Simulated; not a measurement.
# How CdSe expands on heating

CdSe in the cubic space group F4̄3m, a = 6.008 Å. Computed with LDA phonons from the program in the quasi-harmonic approximation.

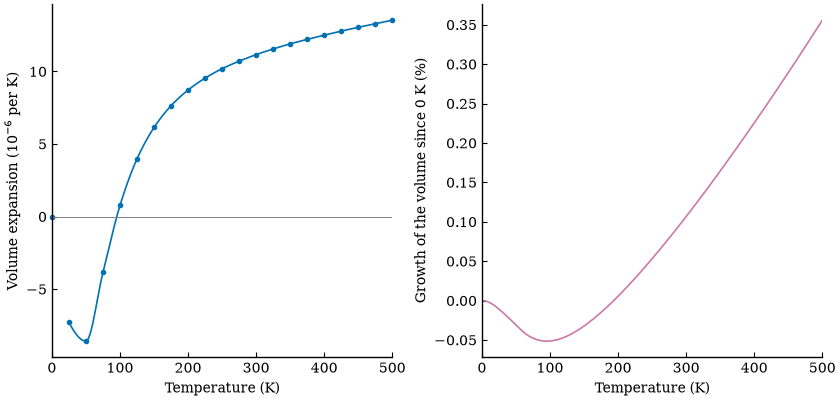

At 300 K the volume grows by 11.2 × 10⁻⁶ per kelvin, which is 3.7 × 10⁻⁶ for a length. Below about 100 K the coefficient is negative: there the crystal contracts as it warms. From 0 to 500 K the volume grows by 0.36 % in all. These are quasi-harmonic values: phonons at several volumes, no other anharmonic effects.

Run time: 7.3 min on 4 threads of Arm Neoverse V2, shared host (DFPT phonons, LDA, CdSe, 2 atoms, k-mesh 12×12×12, cutoff 420 eV, q-mesh 4×4×4).
